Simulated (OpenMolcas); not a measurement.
**Run report: Cr⁴⁺, multiconfigurational calculation**

- system: Cr⁴⁺, among 5 point charges of −2.5 e at 2.01 Å, trigonal bipyramid (D3h), axial distortion 0.91, whose field is part of the energies.
- method: state-averaged CASSCF, active space 2 electrons in the shell 3d, basis ANO-RCC-VDZP, DKH2 scalar Hamiltonian, spin-orbit coupling by RASSI with atomic mean-field integrals (OpenMolcas)

**The input**
```
&GATEWAY
Coord
1

Cr 0.0 0.0 0.0
Basis=ANO-RCC-VDZP
Group=NoSym
NoMove
AngMom=0.0 0.0 0.0
AMFI
XField
5 Angstrom 0
2.010000 0.000000 0.000000 -2.500000
-1.005000 1.740711 0.000000 -2.500000
-1.005000 -1.740711 0.000000 -2.500000
0.000000 0.000000 1.829100 -2.500000
0.000000 0.000000 -1.829100 -2.500000
&SEWARD
&RASSCF
FileOrb=start.orb
Symmetry=1
Spin=3
nActEl=2 0 0
Inactive=9
Ras2=5
CIRoot=10 10 1
SDav=10
CIMx=300
Iter=120 100
PrWF=0.3
OrbListing=Nothing
MaxOrb=0
>>> COPY $Project.JobIph JOB001
&RASSCF
FileOrb=start.orb
Symmetry=1
Spin=1
nActEl=2 0 0
Inactive=9
Ras2=5
CIRoot=15 15 1
SDav=15
CIMx=300
Iter=120 100
PrWF=0.3
OrbListing=Nothing
MaxOrb=0
>>> COPY $Project.JobIph JOB002
&RASSI
NrOfJobIphs=2 10 15
1 2 3 4 5 6 7 8 9 10
1 2 3 4 5 6 7 8 9 10 11 12 13 14 15
IphNames
JOB001
JOB002
EJob
SpinOrbit
DIPRint=1.0
SOCoupling=1000.0
Subsets=2
Property=9
'ANGMOM' 1 'ANGMOM' 2 'ANGMOM' 3 'MLTPL  1' 1 'MLTPL  1' 2 'MLTPL  1' 3
'AMFI' 1 'AMFI' 2 'AMFI' 3
SOProperty=3
'ANGMOM' 1 'ANGMOM' 2 'ANGMOM' 3
```

The file start.orb holds starting orbitals from an earlier step. A driver script formed the levels outside the program, from RASSI's spin-orbit matrix and the active-space energies, averaged over the components of each term or state.

Launched with:
```bash
OMP_NUM_THREADS=1 MOLCAS_MEM=1689 MOLCAS_PROJECT=a pymolcas a.inp > a.log  # once for each step of the input, in one work folder
```

**Output (extracts)**
```
--- SEWARD ---
Basis set label: CR.ANO-RCC...5S4P2D1F.

      Electronic valence basis set:
      ------------------
      Associated Effective Charge  24.000000 au
      Associated Actual Charge     24.000000 au
      Nuclear Model: Point charge

      Shell  nPrim  nBasis  Cartesian Spherical Contaminant
         s      21       5        X
         p      15       4        X
         d      10       2                 X
         f       6       1                 X
                  Relativistic Douglas-Kroll-Hess integrals:
                    - DKH order of Hamiltonian: 2
                    - DKH order of Properties : 0
                  Atomic mean-field integrals
--- RASSCF ---
Wave function specifications:
      -----------------------------

      Number of closed shell electrons          18
      Number of electrons in active shells       2
      Max number of holes in RAS1 space          0
      Max nr of electrons in RAS3 space          0
      Number of inactive orbitals                9
      Number of active orbitals                  5
      Number of secondary orbitals              20
      Spin quantum number                      1.0
      State symmetry                             1
Orbital specifications:
      -----------------------

      Symmetry species                           1
                                                 a
      Frozen orbitals                            0
      Inactive orbitals                          9
      Active orbitals                            5
      RAS1 orbitals                              0
      RAS2 orbitals                              5
      RAS3 orbitals                              0
      Secondary orbitals                        20
      Deleted orbitals                           0
      Number of basis functions                 34
      Number of CSFs                            10
      Number of root(s) required                10
      Iter CI   SX   CI       RASSCF       Energy    max ROT     max BLB   max BLB  Level Ln srch  Step   QN
          iter iter root      energy       change     param      element    value   shift minimum  type update
 Nr of preliminary CI iterations:   1
      Total energies have been shifted. Add                -1000.00 au
        1   1    8    0   -59.21847740    0.00E+00   3.07E-01*   9  22 1 -6.22E-01*  0.00   0.00    SX    NO
        2   1    8    0   -59.64858490   -4.30E-01* -3.59E-02    7  20 1  1.80E-01*  0.18   0.00    SX    NO
        3   1    8    0   -59.66061897   -1.20E-02* -2.22E-02    9  22 1 -2.54E-02*  0.11   0.00    SX    NO
        4   1    7    0   -59.66148992   -8.71E-04* -1.17E-02    7  20 1  1.28E-02*  0.13   0.00    SX    NO
        5   1    7    0   -59.66162858   -1.39E-04*  4.76E-03    9  22 1 -4.59E-03*  0.12   0.68    QN   YES
        6   1    6    0   -59.66166845   -3.99E-05* -5.80E-04    9  22 1 -3.70E-04*  0.12   1.00    QN   YES
        7   1    6    0   -59.66166865   -2.04E-07*  2.12E-04    7  20 1  1.59E-04*  0.12   0.72    QN   YES
        8   1    5    0   -59.66166870   -4.33E-08*  2.12E-05    8  10 1 -3.03E-05   0.12   1.02    QN   YES
        9   1    4    0   -59.66166870   -7.70E-10  -8.59E-06    8  10 1 -9.18E-06   0.12   0.98    QN   YES
      Convergence after  9 iterations
       10   1    4    0   -59.66166870   -1.22E-10  -8.59E-06    7  20 1 -8.89E-07   0.12   0.98    QN   YES
      Natural orbitals and occupation numbers for root  1
      sym 1:   0.500000   0.500000  -0.000000   0.500000   0.500000
      Natural orbitals and occupation numbers for root  2
      sym 1:   0.500000   0.500000   0.000000   0.500000   0.500000
      Natural orbitals and occupation numbers for root  3
      sym 1:   0.356755   0.643245  -0.000000   0.643245   0.356755
::    RASSCF root number  1 Total energy:  -1059.70190367
::    RASSCF root number  2 Total energy:  -1059.70188534
::    RASSCF root number  3 Total energy:  -1059.69489939
::    RASSCF root number  4 Total energy:  -1059.68922641
::    RASSCF root number  5 Total energy:  -1059.68922641
::    RASSCF root number  6 Total energy:  -1059.67401209
::    RASSCF root number  7 Total energy:  -1059.67401209
::    RASSCF root number  8 Total energy:  -1059.62307162
::    RASSCF root number  9 Total energy:  -1059.58422498
::    RASSCF root number 10 Total energy:  -1059.58422497
--- RASSCF ---
Wave function specifications:
      -----------------------------

      Number of closed shell electrons          18
      Number of electrons in active shells       2
      Max number of holes in RAS1 space          0
      Max nr of electrons in RAS3 space          0
      Number of inactive orbitals                9
      Number of active orbitals                  5
      Number of secondary orbitals              20
      Spin quantum number                      0.0
      State symmetry                             1
Orbital specifications:
      -----------------------

      Symmetry species                           1
                                                 a
      Frozen orbitals                            0
      Inactive orbitals                          9
      Active orbitals                            5
      RAS1 orbitals                              0
      RAS2 orbitals                              5
      RAS3 orbitals                              0
      Secondary orbitals                        20
      Deleted orbitals                           0
      Number of basis functions                 34
      Number of CSFs                            15
      Number of root(s) required                15
      Iter CI   SX   CI       RASSCF       Energy    max ROT     max BLB   max BLB  Level Ln srch  Step   QN
          iter iter root      energy       change     param      element    value   shift minimum  type update
 Nr of preliminary CI iterations:   1
      Total energies have been shifted. Add                -1000.00 au
        1   1    7    0   -59.57701898    0.00E+00  -1.76E-02   14  27 1 -8.44E-03*  0.12   0.00    SX    NO
        2   1    7    0   -59.57762544   -6.06E-04*  5.09E-03    7  20 1 -8.81E-03*  0.10   0.00    SX    NO
        3   1    6    0   -59.57767220   -4.68E-05* -2.99E-03    7  20 1  2.56E-03*  0.11   0.00    SX    NO
        4   1    6    0   -59.57767999   -7.79E-06*  1.60E-03    7  20 1 -1.11E-03*  0.11   0.00    SX    NO
        5   1    6    0   -59.57768153   -1.53E-06* -5.61E-04    7  20 1  4.55E-04*  0.11   0.68    QN   YES
        6   1    4    0   -59.57768196   -4.28E-07* -1.70E-05    9  22 1  1.34E-05   0.11   1.00    QN   YES
        7   1    4    0   -59.57768196   -2.95E-10   4.37E-06    9  22 1 -4.87E-06   0.11   0.76    QN   YES
      Convergence after  7 iterations
        8   1    4    0   -59.57768196   -3.87E-11   4.37E-06    7  14 1 -7.44E-07   0.11   0.76    QN   YES
      Natural orbitals and occupation numbers for root  1
      sym 1:   0.513732   0.486268   0.486268  -0.000000   0.513732
      Natural orbitals and occupation numbers for root  2
      sym 1:   0.486268   0.513732   0.486268  -0.000000   0.513732
      Natural orbitals and occupation numbers for root  3
      sym 1:   0.701677   0.241404   0.241404   0.113838   0.701677
::    RASSCF root number  1 Total energy:  -1059.62651508
::    RASSCF root number  2 Total energy:  -1059.62651508
::    RASSCF root number  3 Total energy:  -1059.62612165
::    RASSCF root number  4 Total energy:  -1059.60940017
::    RASSCF root number  5 Total energy:  -1059.60940017
::    RASSCF root number  6 Total energy:  -1059.60617006
::    RASSCF root number  7 Total energy:  -1059.60617006
::    RASSCF root number  8 Total energy:  -1059.59051259
::    RASSCF root number  9 Total energy:  -1059.59043434
::    RASSCF root number 10 Total energy:  -1059.56789965
::    RASSCF root number 11 Total energy:  -1059.56789965
::    RASSCF root number 12 Total energy:  -1059.54758714
::    RASSCF root number 13 Total energy:  -1059.54758714
::    RASSCF root number 14 Total energy:  -1059.53973935
::    RASSCF root number 15 Total energy:  -1059.40327719
--- RASSI ---
SPIN-FREE ENERGIES:
  (Shifted by EMIN (a.u.) =      -1059.7019036711)

 SF State       Relative EMIN(au)   Rel lowest level(eV)    D:o, cm**(-1)      L_eff

     1             0.0000000000        0.0000000000              0.0000         3.0
     2             0.0000183335        0.0004988795              4.0237         3.0
     3             0.0070042847        0.1905962957           1537.2628         3.0
     4             0.0126772570        0.3449657371           2782.3363         2.9
     5             0.0126772570        0.3449657371           2782.3363         2.9
     6             0.0278915809        0.7589685803           6121.4944         3.0
     7             0.0278915816        0.7589686006           6121.4946         3.0
    11             0.0753885889        2.0514280113          16545.8828         2.1
    12             0.0753885889        2.0514280113          16545.8828         2.1
    13             0.0757820175        2.0621337477          16632.2303         2.2
     8             0.0788320559        2.1451295224          17301.6364         1.1
    14             0.0925035010        2.5171484937          20302.1718         2.1
    15             0.0925035010        2.5171484937          20302.1718         2.1
    16             0.0957336095        2.6050442251          21011.0987         4.0
    17             0.0957336095        2.6050442251          21011.0987         4.0
    18             0.1113910848        3.0311058336          24447.5173         4.0
    19             0.1114693271        3.0332349141          24464.6895         4.0
     9             0.1176786960        3.2022004496          25827.4884         1.1
    10             0.1176786966        3.2022004659          25827.4886         1.1
    20             0.1340040228        3.6464352225          29410.4835         4.0
    21             0.1340040228        3.6464352225          29410.4835         4.0
    22             0.1543165266        4.1991666082          33868.5628         3.9
    23             0.1543165266        4.1991666082          33868.5628         3.9
    24             0.1621643241        4.4127160591          35590.9553         3.8
    25             0.2986264776        8.1260404241          65540.9361         0.4
     Dipole printing threshold changed to   1.00000000E+00

++ Dipole transition strengths (spin-free states):
   -----------------------------------------------
     for osc. strength at least  1.00000000E+00

  ( Max oscillator strength is only    1.2335681295968192E-005 )
--
Eigenvalues of complex Hamiltonian:
   -----------------------------------
  (Shifted by EMIN (a.u.) =      -1059.7019036711)

 SO State       Relative EMIN(au)   Rel lowest level(eV)    D:o, cm**(-1)     J-value

     1            -0.0023761828        0.0000000002              0.0000         1.5
     2            -0.0023761828        0.0000000000              0.0000         1.5
     3            -0.0000663730        0.0628531288            506.9447         1.7
     4            -0.0000480754        0.0633510299            510.9605         1.7
     5             0.0022641393        0.1262695987           1018.4330         1.6
     6             0.0022641393        0.1262695987           1018.4330         1.6
     7             0.0058019866        0.2225393263           1794.9007         2.4
     8             0.0064302590        0.2396354892           1932.7906         2.7
     9             0.0064302589        0.2396354889           1932.7906         2.7
    10             0.0119245235        0.3891420428           3138.6422         2.9
    11             0.0129598707        0.4173152770           3365.8747         3.3
    12             0.0129598707        0.4173152775           3365.8747         3.3
    13             0.0130257111        0.4191068837           3380.3250         3.6
    14             0.0132264758        0.4245699717           3424.3878         2.8
    15             0.0132264758        0.4245699718           3424.3878         2.8
    16             0.0265468532        0.7870359058           6347.8727         2.7
    17             0.0265468532        0.7870359056           6347.8727         2.7
    18             0.0281196326        0.8298334129           6693.0579         2.9
    19             0.0281196333        0.8298334331           6693.0580         2.9
    20             0.0294452543        0.8659054165           6983.9982         2.6
    21             0.0294453142        0.8659070473           6984.0113         2.6
    22             0.0748361003        2.1010532587          16946.1374         1.9
    23             0.0748361003        2.1010532588          16946.1374         1.9
    24             0.0751743038        2.1102562460          17020.3645         2.2
    25             0.0794250115        2.2259238936          17953.2870         1.7
    26             0.0794351201        2.2261989627          17955.5055         1.4
    27             0.0794351201        2.2261989628          17955.5055         1.4
    28             0.0923594076        2.5778867428          20792.0588         1.1
    29             0.0923594076        2.5778867428          20792.0588         1.1
    30             0.0957579317        2.6703652933          21537.9486         1.6
    31             0.0957579317        2.6703652933          21537.9486         1.6
    32             0.1114182288        3.0965036885          24974.9866         2.9
    33             0.1114964471        3.0986321166          24992.1535         2.9
    34             0.1169169858        3.2461324871          26181.8242         1.1
    35             0.1169329530        3.2465669785          26185.3286         1.2
    36             0.1177229599        3.2680641610          26358.7151         1.4
    37             0.1177229605        3.2680641773          26358.7152         1.4
    38             0.1186430690        3.2931016050          26560.6557         1.1
    39             0.1186430690        3.2931016050          26560.6557         1.1
    40             0.1340269718        3.7117189259          29937.0321         3.5
    41             0.1340269718        3.7117189259          29937.0321         3.5
Weights of the five most important spin-orbit-free states for each spin-orbit state.

 SO State  Total energy (au)           Spin-free states, spin, and weights
 -------------------------------------------------------------------------------------------------------
    1        -0.002376       1 1.0  0.5007    2 1.0  0.4967    7 1.0  0.0021   14 0.0  0.0005    5 1.0  0.0000
    2        -0.002376       1 1.0  0.5007    2 1.0  0.4967    6 1.0  0.0021   15 0.0  0.0005    4 1.0  0.0000
    3        -0.000066       1 1.0  0.9979    6 1.0  0.0010    7 1.0  0.0010   18 0.0  0.0000    3 1.0  0.0000
    4        -0.000048       2 1.0  0.9979    6 1.0  0.0010    7 1.0  0.0010   19 0.0  0.0000    3 1.0  0.0000
    5         0.002264       2 1.0  0.5018    1 1.0  0.4979   17 0.0  0.0001   16 0.0  0.0001   15 0.0  0.0000
    6         0.002264       2 1.0  0.5018    1 1.0  0.4979   16 0.0  0.0001   17 0.0  0.0001   15 0.0  0.0000
    7         0.005802       3 1.0  0.8417    4 1.0  0.0785    5 1.0  0.0785   13 0.0  0.0012   10 1.0  0.0000
    8         0.006430       3 1.0  0.9137    5 1.0  0.0853    7 1.0  0.0003    6 1.0  0.0003   11 0.0  0.0002
    9         0.006430       3 1.0  0.9137    4 1.0  0.0853    6 1.0  0.0003    7 1.0  0.0003   12 0.0  0.0002
   10         0.011925       4 1.0  0.5000    5 1.0  0.5000   10 1.0  0.0000    9 1.0  0.0000    2 1.0  0.0000
   11         0.012960       5 1.0  0.8979    3 1.0  0.0861    7 1.0  0.0075    6 1.0  0.0075   11 0.0  0.0009
   12         0.012960       4 1.0  0.8979    3 1.0  0.0861    6 1.0  0.0075    7 1.0  0.0075   12 0.0  0.0009
```

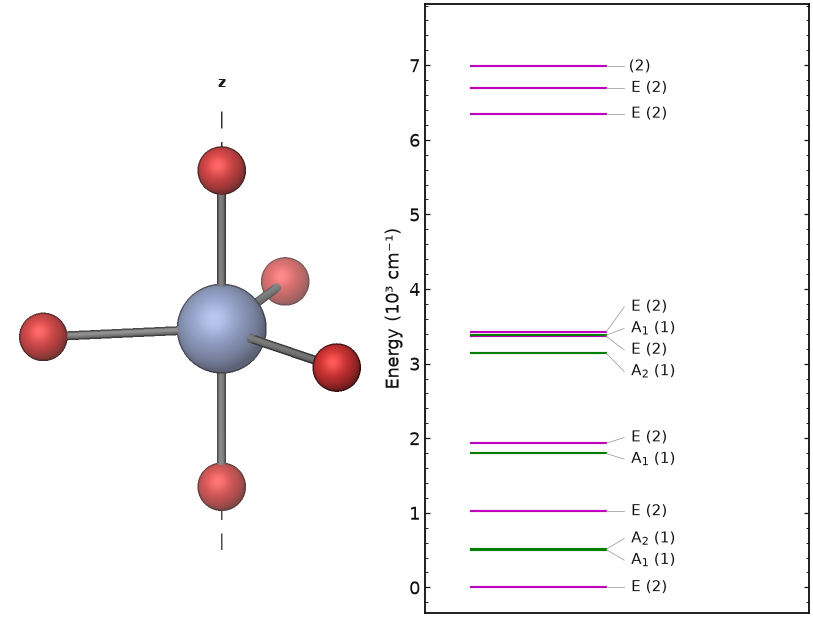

**Figure 1.** Cr⁴⁺ (3d²) among 5 point charges of −2.5 e at 2.01 Å, arranged as: trigonal bipyramid (D3h), axial distortion 0.91, with its levels. Labels give the representation in O, Td, D4 or D3 as the site allows (double group for half-integer spin) where it could be assigned and, in brackets, the degeneracy; spin-free states, where drawn, share the zero of the spin-orbit levels. The ground level is E, doubly degenerate, 100 % from states of spin multiplicity 3. Its principal g values are 0.00, 0.00 and 1.99, easy-axis. The next level lies at 507 cm⁻¹ (A₁).

**Results in brief**

- outcome: converged
- energy of the lowest spin-free term: −1059.70190 hartree
- energy of the lowest spin-orbit level: −1059.70428 hartree
- largest spread among components of a term: 0.0 cm⁻¹
- hardware: 1 CPU thread, shared host
- wall time: 4.8 s

**Notes**

Without dynamic correlation the splittings between terms come out too large, often by 20 to 50 %. Caveats: point charges lack covalency, field too small at true ligand charges.
